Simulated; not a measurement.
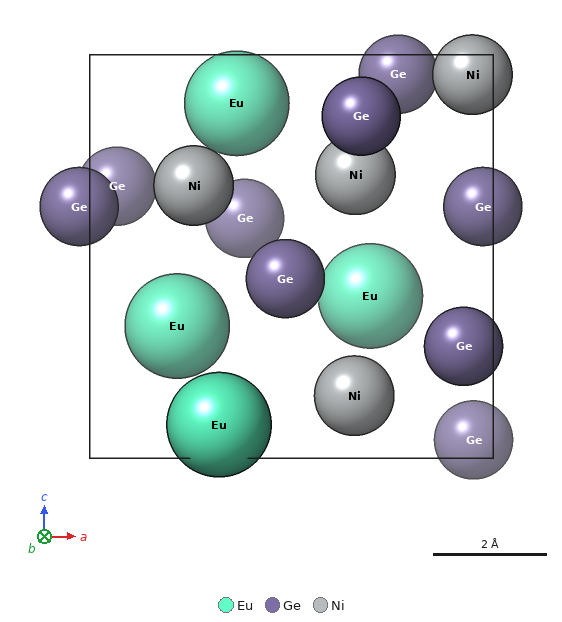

Fig. 1: The structure as given in the input (spheres-only view of the cell of the calculation, along the b axis). An atom can appear more than once, as a periodic image.

EuNiGe2: geometry relaxation (part 1 of 5)

EuNiGe2 (disordered cell, 16 atoms in the cell), computed with DFT PBE, scalar-relativistic, plane waves, PAW, spin-polarised.

The structure derives from a Materials Project entry. It belongs to a series of runs on one base structure; here: the quenched cell relaxed, volume free. Figures and captions count atoms from 1; the log counts them from 0 in places.

### Log
```
Eu: projections on atomic orbitals take those of the free atom [Kr 4d10] 4f7 5s2 5p6 5d0 6s2, of charge +0.00 (hamiltonian.pseudopotentials.projection_atoms); the dataset's partial waves leave at most 1.0e-3 of an orbital's norm unspanned inside its sphere
Engine: dft, aarch64-unknown-linux-gnu
Pseudopotentials: kind: paw
Pseudopotential: Eu, paw, valence charge 17, recommended cutoff 420 eV (normal), Eu.paw
Pseudopotential: Ge, paw, valence charge 14, recommended cutoff 420 eV (normal), Ge.paw
Pseudopotential: Ni, paw, valence charge 18, recommended cutoff 420 eV (normal), Ni.paw
Functional definition: PBE
  parameter kappa = 0.804
  parameter beta = 0.06672455060314922
  exchange = pbe_x(kappa = kappa, mu = beta*pi^2/3)
  correlation = pbe_c(beta = beta)
Crystal: 16 atoms, lattice volume = 372.961 Å³
Basis set: ecut = 420 eV, 7153 PW (Γ), exchange–correlation on 100×100×100 points (8 copies of the dense FFT grid, shifted against one another)
Bands: 169, of which v1, the nominal top of the filled ones, is band 126 counted from 1 (125 counted from 0)
Symmetry: 1 space group operations
Space group: P1 (ITA 1), of the structure as read, at distance tolerance 7.2e-5 Å
Magnetic group: BNS 1.1 (UNI 1), of the structure as read, at distance tolerance 7.2e-5 Å
k-points: 1
Non-local potential: Eu, projectors of the file, l = 0: 3, l = 1: 2, l = 2: 2, l = 3: 3
Non-local potential: Ge, projectors of the file, l = 0: 2, l = 1: 2, l = 2: 3, l = 3: 1
Non-local potential: Ni, projectors of the file, l = 0: 3, l = 1: 2, l = 2: 3, l = 3: 1
PAW form: soft (Blöchl's): semilocal exchange-correlation on the pseudo side does not see the compensation charge
PAW one-centre angular grid: Eu, 590 points (default); XC on 64 Gauss nodes
PAW one-centre angular grid: Ge, 590 points (default); XC on 64 Gauss nodes
PAW one-centre angular grid: Ni, 590 points (default); XC on 64 Gauss nodes
Initial density: superposition of atomic densities (chi_scale 0.1, normalization cell)
Starting moments: Σ|m| = 29.28 μB on 4 of 16 sites
Initial wavefunctions: pseudopotential atomic-orbital guess
Functional: x = pbe(κ = 0.804, μ = 0.2195149727645171), c = pbe(β = 0.06672455060314922)
SCF iter   1: F=—  HF=-92789.775083 eV  |F-HF|=—  |Δ(HF+E_count)|=         —  Δρ=2.14e-1 (↑2.14e-1 ↓1.67e-1)  dr2=7.83e1  dr2_m=1.09e2  M=29.996 μB ∫|m|=30.488 μB  β_m=1.00  ethr=3.10e-3  ⟨swp⟩=6.0  Hψ=1187  notcnv=0
preconditioner: auto → Resta (q_TF=auto, 2.556 Å⁻¹)  ε∞=4.3  [insulator: Δε(μ)=0.203 eV  Ē_g=15.390 eV  σ=0.050 eV  W_gap=1.00  n_scr=92 (ndim 8)  ℏωp=28.0 eV  f_vac=0.000  D(μ)=0.37/eV (n_scr^D=0)  ε∞_Penn≈4.3]
spin=Collinear: Resta preconditioning applied to the charge; magnetization (m = ρ↑ − ρ↓) channel mixes plain (no charge-response kernel on spin).
SCF iter   2: F=—  HF=-92762.204529 eV  |F-HF|=—  |Δ(HF+E_count)|=    2.76e1  Δρ=8.33e-2 (↑8.33e-2 ↓8.22e-2)  dr2=7.12e1  dr2_m=1.80e0  M=29.429 μB ∫|m|=30.015 μB  β_m=1.00  ethr=3.10e-3  ⟨swp⟩=4.0  Hψ=851  notcnv=0  defer=46
preconditioner: auto → Kerker (q_TF=auto, 2.556 Å⁻¹)  [metal: Δε(μ)=0.028 eV  Ē_g=15.493 eV  σ=0.050 eV  W_gap=0.30  n_scr=92 (ndim 8)  ℏωp=28.0 eV  f_vac=0.000  D(μ)=28.59/eV (n_scr^D=340)]
spin=Collinear: Kerker preconditioning applied to the charge; magnetization (m = ρ↑ − ρ↓) channel mixes plain (no charge-response kernel on spin).
SCF iter   3: F=—  HF=-92772.247215 eV  |F-HF|=—  |Δ(HF+E_count)|=    1.00e1  Δρ=3.74e-2 (↑3.74e-2 ↓3.70e-2)  dr2=2.60e1  dr2_m=3.24e-1  M=28.000 μB ∫|m|=28.432 μB  β_m=0.30  ethr=3.10e-3  ⟨swp⟩=4.0  Hψ=736  notcnv=0  defer=47
SCF iter   4: F=—  HF=-92781.078220 eV  |F-HF|=—  |Δ(HF+E_count)|=    8.83e0  Δρ=2.31e-2 (↑2.31e-2 ↓1.48e-2)  dr2=6.50e0  dr2_m=2.82e-1  M=29.071 μB ∫|m|=29.358 μB  β_m=0.30  ethr=3.10e-3  ⟨swp⟩=4.0  Hψ=567  notcnv=0  defer=44
SCF iter   5: F=—  HF=-92785.411758 eV  |F-HF|=—  |Δ(HF+E_count)|=    4.33e0  Δρ=8.54e-2 (↑8.54e-2 ↓1.15e-2)  dr2=3.12e1  dr2_m=6.48e0  M=26.032 μB ∫|m|=26.861 μB  β_m=0.30  ethr=2.58e-3  ⟨swp⟩=4.5  Hψ=826  notcnv=0  defer=46
SCF iter   6: F=—  HF=-92787.840472 eV  |F-HF|=—  |Δ(HF+E_count)|=    2.43e0  Δρ=7.62e-2 (↑7.62e-2 ↓1.31e-2)  dr2=2.51e1  dr2_m=5.11e0  M=26.121 μB ∫|m|=27.138 μB  β_m=0.30  ethr=2.58e-3  ⟨swp⟩=4.0  Hψ=764  notcnv=0  defer=44
SCF iter   7: F=—  HF=-92788.713653 eV  |F-HF|=—  |Δ(HF+E_count)|=   8.73e-1  Δρ=2.95e-2 (↑2.95e-2 ↓1.72e-2)  dr2=3.88e0  dr2_m=1.07e0  M=28.408 μB ∫|m|=29.141 μB  β_m=1.00  ethr=2.58e-3  ⟨swp⟩=4.0  Hψ=711  notcnv=0  defer=44
SCF iter   8: F=—  HF=-92788.854732 eV  |F-HF|=—  |Δ(HF+E_count)|=   1.41e-1  Δρ=1.59e-2 (↑1.59e-2 ↓1.03e-2)  dr2=2.40e0  dr2_m=1.10e-1  M=28.168 μB ∫|m|=29.059 μB  β_m=0.30  ethr=1.54e-3  ⟨swp⟩=4.5  Hψ=618  notcnv=0  defer=43
SCF iter   9: F=—  HF=-92789.297643 eV  |F-HF|=—  |Δ(HF+E_count)|=   4.43e-1  Δρ=1.00e-2 (↑1.00e-2 ↓4.25e-3)  dr2=7.02e-1  dr2_m=6.23e-2  M=28.110 μB ∫|m|=29.034 μB  β_m=0.30  ethr=9.51e-4  ⟨swp⟩=7.0  Hψ=628  notcnv=0  defer=44
Mixer restart at iter 9: flushing history
spin-set hold released at iteration 9 (site moments contracting): the magnetisation degrees of freedom join the quasi-Newton model from the next iteration; the mixer history was flushed
SCF iter  10: F=—  HF=-92789.550515 eV  |F-HF|=—  |Δ(HF+E_count)|=   2.53e-1  Δρ=2.39e-2 (↑2.39e-2 ↓5.83e-3)  dr2=2.58e0  dr2_m=4.83e-1  M=27.997 μB ∫|m|=28.619 μB  β_m=0.17  ethr=2.79e-4  ⟨swp⟩=4.0  Hψ=558  notcnv=0  defer=48  recentre
SCF iter  11: F=—  HF=-92789.480822 eV  |F-HF|=—  |Δ(HF+E_count)|=   6.97e-2  Δρ=1.05e-2 (↑1.05e-2 ↓3.01e-3)  dr2=6.44e-1  dr2_m=7.99e-2  M=28.080 μB ∫|m|=29.032 μB  β_m=0.05  ethr=2.79e-4  ⟨swp⟩=4.5  Hψ=743  notcnv=0  defer=48
SCF iter  12: F=—  HF=-92789.513443 eV  |F-HF|=—  |Δ(HF+E_count)|=   3.26e-2  Δρ=5.68e-3 (↑5.68e-3 ↓2.07e-3)  dr2=2.23e-1  dr2_m=2.31e-2  M=28.057 μB ∫|m|=29.026 μB  β_m=0.13  ethr=2.56e-4  ⟨swp⟩=6.5  Hψ=365  notcnv=0  defer=48
SCF iter  13: F=—  HF=-92789.647947 eV  |F-HF|=—  |Δ(HF+E_count)|=   1.35e-1  Δρ=4.45e-3 (↑4.45e-3 ↓1.56e-3)  dr2=9.63e-2  dr2_m=1.89e-2  M=28.013 μB ∫|m|=28.995 μB  β_m=0.14  ethr=8.86e-5  ⟨swp⟩=4.5  Hψ=584  notcnv=0  defer=43
SCF iter  14: F=—  HF=-92789.679187 eV  |F-HF|=—  |Δ(HF+E_count)|=   3.12e-2  Δρ=3.55e-3 (↑3.55e-3 ↓1.26e-3)  dr2=5.21e-2  dr2_m=1.38e-2  M=28.004 μB ∫|m|=28.990 μB  β_m=0.47  ethr=3.82e-5  ⟨swp⟩=5.5  Hψ=638  notcnv=0  defer=43
preconditioner: auto → Resta (q_TF=auto, 2.556 Å⁻¹)  ε∞=4.1  [insulator: Δε(μ)=0.077 eV  Ē_g=16.022 eV  σ=0.050 eV  W_gap=0.73  n_scr=92 (ndim 8)  ℏωp=28.0 eV  f_vac=0.002  D(μ)=13.19/eV (n_scr^D=92)  ε∞_Penn≈4.1]
spin=Collinear: Resta preconditioning applied to the charge; magnetization (m = ρ↑ − ρ↓) channel mixes plain (no charge-response kernel on spin).
SCF iter  15: F=—  HF=-92789.682389 eV  |F-HF|=—  |Δ(HF+E_count)|=   3.20e-3  Δρ=3.59e-3 (↑3.59e-3 ↓1.85e-3)  dr2=8.00e-2  dr2_m=1.16e-2  M=28.005 μB ∫|m|=29.053 μB  β_m=0.43  ethr=2.07e-5  ⟨swp⟩=3.0  Hψ=467  notcnv=0  defer=46
SCF iter  16: F=—  HF=-92789.687532 eV  |F-HF|=—  |Δ(HF+E_count)|=   5.14e-3  Δρ=5.36e-3 (↑5.36e-3 ↓1.35e-3)  dr2=1.46e-1  dr2_m=2.22e-2  M=28.023 μB ∫|m|=29.155 μB  β_m=0.29  ethr=2.07e-5  ⟨swp⟩=6.5  Hψ=442  notcnv=0  defer=48
SCF iter  17: F=—  HF=-92789.682651 eV  |F-HF|=—  |Δ(HF+E_count)|=   4.88e-3  Δρ=2.72e-3 (↑2.72e-3 ↓7.19e-4)  dr2=3.33e-2  dr2_m=7.25e-3  M=28.003 μB ∫|m|=29.103 μB  β_m=0.34  ethr=2.07e-5  ⟨swp⟩=4.0  Hψ=402  notcnv=0  defer=43
SCF iter  18: F=—  HF=-92789.681789 eV  |F-HF|=—  |Δ(HF+E_count)|=   8.62e-4  Δρ=1.45e-3 (↑1.45e-3 ↓1.27e-3)  dr2=1.87e-2  dr2_m=1.41e-3  M=28.001 μB ∫|m|=29.083 μB  β_m=0.32  ethr=1.32e-5  ⟨swp⟩=4.0  Hψ=387  notcnv=0  defer=43
SCF iter  19: F=—  HF=-92789.681932 eV  |F-HF|=—  |Δ(HF+E_count)|=   1.43e-4  Δρ=1.26e-3 (↑1.26e-3 ↓1.09e-3)  dr2=1.03e-2  dr2_m=2.04e-3  M=28.002 μB ∫|m|=29.130 μB  β_m=0.27  ethr=7.41e-6  ⟨swp⟩=2.0  Hψ=488  notcnv=0  defer=43
SCF iter  20: F=—  HF=-92789.682132 eV  |F-HF|=—  |Δ(HF+E_count)|=   2.00e-4  Δρ=1.62e-3 (↑1.62e-3 ↓3.16e-4)  dr2=1.08e-2  dr2_m=2.44e-3  M=28.001 μB ∫|m|=29.140 μB  β_m=0.23  ethr=4.08e-6  ⟨swp⟩=3.5  Hψ=418  notcnv=0  defer=43
SCF iter  21: F=—  HF=-92789.682055 eV  |F-HF|=—  |Δ(HF+E_count)|=   7.62e-5  Δρ=1.73e-3 (↑1.73e-3 ↓4.67e-4)  dr2=1.47e-2  dr2_m=2.65e-3  M=28.000 μB ∫|m|=29.126 μB  β_m=0.17  ethr=4.08e-6  ⟨swp⟩=4.0  Hψ=369  notcnv=0  defer=43
SCF iter  22: F=—  HF=-92789.681826 eV  |F-HF|=—  |Δ(HF+E_count)|=   2.29e-4  Δρ=4.08e-4 (↑3.98e-4 ↓4.08e-4)  dr2=1.03e-3  dr2_m=3.22e-4  M=28.000 μB ∫|m|=29.145 μB  β_m=0.21  ethr=4.08e-6  ⟨swp⟩=3.0  Hψ=322  notcnv=0  defer=43
SCF iter  23: F=—  HF=-92789.681877 eV  |F-HF|=—  |Δ(HF+E_count)|=   5.07e-5  Δρ=4.89e-4 (↑4.89e-4 ↓1.37e-4)  dr2=7.54e-4  dr2_m=2.66e-4  M=28.000 μB ∫|m|=29.155 μB  β_m=0.25  ethr=4.09e-7  ⟨swp⟩=2.0  Hψ=373  notcnv=0  defer=43
SCF iter  24: F=—  HF=-92789.681976 eV  |F-HF|=—  |Δ(HF+E_count)|=   9.89e-5  Δρ=3.24e-4 (↑3.24e-4 ↓2.24e-4)  dr2=5.22e-4  dr2_m=1.42e-4  M=28.000 μB ∫|m|=29.156 μB  β_m=0.31  ethr=2.99e-7  ⟨swp⟩=2.0  Hψ=428  notcnv=0  defer=43
SCF iter  25: F=—  HF=-92789.681998 eV  |F-HF|=—  |Δ(HF+E_count)|=   2.24e-5  Δρ=3.20e-4 (↑3.20e-4 ↓1.48e-4)  dr2=5.25e-4  dr2_m=9.83e-5  M=28.000 μB ∫|m|=29.158 μB  β_m=0.27  ethr=2.07e-7  ⟨swp⟩=2.5  Hψ=498  notcnv=0  defer=43
SCF iter  26: F=—  HF=-92789.681974 eV  |F-HF|=—  |Δ(HF+E_count)|=   2.42e-5  Δρ=1.49e-4 (↑1.49e-4 ↓1.28e-4)  dr2=1.22e-4  dr2_m=3.96e-5  M=28.000 μB ∫|m|=29.162 μB  β_m=0.31  ethr=2.07e-7  ⟨swp⟩=1.5  Hψ=308  notcnv=0  defer=43
SCF iter  27: F=—  HF=-92789.681962 eV  |F-HF|=—  |Δ(HF+E_count)|=   1.23e-5  Δρ=1.81e-4 (↑1.81e-4 ↓1.65e-4)  dr2=3.22e-4  dr2_m=2.13e-5  M=28.000 μB ∫|m|=29.164 μB  β_m=0.24  ethr=4.85e-8  ⟨swp⟩=2.0  Hψ=379  notcnv=0  defer=43
SCF iter  28: F=—  HF=-92789.681972 eV  |F-HF|=—  |Δ(HF+E_count)|=   1.04e-5  Δρ=1.58e-4 (↑1.58e-4 ↓5.65e-5)  dr2=1.16e-4  dr2_m=2.38e-5  M=28.000 μB ∫|m|=29.165 μB  β_m=0.22  ethr=4.85e-8  ⟨swp⟩=2.0  Hψ=369  notcnv=0  defer=43
SCF iter  29: F=—  HF=-92789.681981 eV  |F-HF|=—  |Δ(HF+E_count)|=   9.51e-6  Δρ=8.12e-5 (↑8.12e-5 ↓5.05e-5)  dr2=3.62e-5  dr2_m=7.65e-6  M=28.000 μB ∫|m|=29.165 μB  β_m=0.20  ethr=4.59e-8  ⟨swp⟩=2.0  Hψ=316  notcnv=0  defer=43
SCF iter  30: F=—  HF=-92789.681976 eV  |F-HF|=—  |Δ(HF+E_count)|=   5.08e-6  Δρ=3.57e-5 (↑3.57e-5 ↓2.69e-5)  dr2=4.15e-6  dr2_m=2.19e-6  M=28.000 μB ∫|m|=29.167 μB  β_m=0.40  ethr=1.44e-8  ⟨swp⟩=1.0  Hψ=318  notcnv=0  defer=43
SCF iter  31: F=—  HF=-92789.681978 eV  |F-HF|=—  |Δ(HF+E_count)|=   1.70e-6  Δρ=5.05e-5 (↑5.05e-5 ↓3.96e-5)  dr2=1.90e-5  dr2_m=2.49e-6  M=28.000 μB ∫|m|=29.167 μB  β_m=0.40  ethr=1.65e-9  ⟨swp⟩=2.0  Hψ=538  notcnv=0  defer=43
SCF iter  32: F=—  HF=-92789.681979 eV  |F-HF|=—  |Δ(HF+E_count)|=   8.97e-7  Δρ=7.85e-5 (↑7.85e-5 ↓3.19e-5)  dr2=3.53e-5  dr2_m=4.39e-6  M=28.000 μB ∫|m|=29.166 μB  β_m=0.32  ethr=1.65e-9  ⟨swp⟩=2.0  Hψ=541  notcnv=0  defer=43
SCF iter  33: F=—  HF=-92789.681979 eV  |F-HF|=—  |Δ(HF+E_count)|=   3.55e-8  Δρ=5.45e-5 (↑5.45e-5 ↓3.93e-5)  dr2=2.69e-5  dr2_m=8.71e-7  M=28.000 μB ∫|m|=29.167 μB  β_m=0.22  ethr=1.65e-9  ⟨swp⟩=2.0  Hψ=457  notcnv=0  defer=43
SCF iter  34: F=—  HF=-92789.681978 eV  |F-HF|=—  |Δ(HF+E_count)|=   1.29e-6  Δρ=2.70e-5 (↑2.70e-5 ↓1.39e-5)  dr2=4.44e-6  dr2_m=5.54e-7  M=28.000 μB ∫|m|=29.167 μB  β_m=0.26  ethr=1.65e-9  ⟨swp⟩=2.0  Hψ=371  notcnv=0  defer=43
SCF iter  35: F=—  HF=-92789.681978 eV  |F-HF|=—  |Δ(HF+E_count)|=   3.62e-8  Δρ=1.75e-5 (↑1.75e-5 ↓5.87e-6)  dr2=1.22e-6  dr2_m=3.04e-7  M=28.000 μB ∫|m|=29.167 μB  β_m=0.24  ethr=1.65e-9  ⟨swp⟩=1.5  Hψ=338  notcnv=0  defer=43
SCF iter  36: F=—  HF=-92789.681978 eV  |F-HF|=—  |Δ(HF+E_count)|=   1.76e-8  Δρ=7.46e-6 (↑4.44e-6 ↓7.46e-6)  dr2=2.30e-7  dr2_m=6.99e-8  M=28.000 μB ∫|m|=29.167 μB  β_m=0.29  ethr=4.85e-10  ⟨swp⟩=2.0  Hψ=335  notcnv=0  defer=43
SCF iter  37: F=—  HF=-92789.681978 eV  |F-HF|=—  |Δ(HF+E_count)|=   6.64e-8  Δρ=1.46e-5 (↑1.46e-5 ↓2.43e-6)  dr2=9.67e-7  dr2_m=1.62e-7  M=28.000 μB ∫|m|=29.167 μB  β_m=0.22  ethr=9.13e-11  ⟨swp⟩=2.0  Hψ=466  notcnv=0  defer=43  recentre
SCF iter  38: F=-92789.681978 eV  HF=-92789.681978 eV  |F-HF|=1.49e-8  |Δ(HF+E_count)|=   4.53e-8  Δρ=4.52e-6 (↑3.00e-6 ↓4.52e-6)  dr2=4.38e-8  dr2_m=4.02e-8  M=28.000 μB ∫|m|=29.167 μB  ethr=3.97e-11  ⟨swp⟩=11.5  Hψ=1762  notcnv=0
SCF 1 converged in 38 iterations: F = -92789.681978 eV  dr2 = 4.38e-8
  greatest PAW one-centre occupation: 1.001 electrons in one spin orbital (limit 2), on the Ni atom at site 15 (counted from 0), in its partial waves of l = 1
relax step   1: F+E_penalty+E_count = -92789.68197775 eV  Δ(F+E_penalty+E_count) = +0.000e0 eV  max|allowed force component| = 1.143e0 eV/Å  Δτ_max = 0.0000 Å  P = -4.738 GPa  Ω = 372.961 Å³  fix = [alpha, beta, gamma, b/a, c/a]  reactions: b/a -3.161, c/a -0.542 GPa; alpha +1.465, beta +0.208, gamma +0.561 GPa/rad  (38 SCF iters, dr2 threshold 1.00e-7 eV, accepted)
Crystal: 16 atoms, lattice volume = 342.262 Å³
Basis set: ecut = 420 eV, 6667 PW (Γ), exchange–correlation on 100×100×100 points (8 copies of the dense FFT grid, shifted against one another)
Initial density: handed on by an earlier stage of this run
Starting moments: Σ|m| = 29.28 μB on 4 of 16 sites; this step starts from the density that it was given
Initial wavefunctions: those handed on with the density
iter 1 solved again at ethr=6.80e-4 eV; its pass at ethr=3.10e-3 eV (dr2=1.71e0 eV) is discarded
```

Time and hardware: the PBE cell relaxation behind this (16 atoms in its input) took 68 s of wall time on 8 threads of Arm Neoverse V1, with a peak memory of 0.78 GiB. Launch command: `dft run input.yaml --threads 8 --pin off --max-ram 14336MiB --backend cpu --events-out ev --progress --plain --runs-dir out`. The host was shared, so the time is rough. The program was a development build.
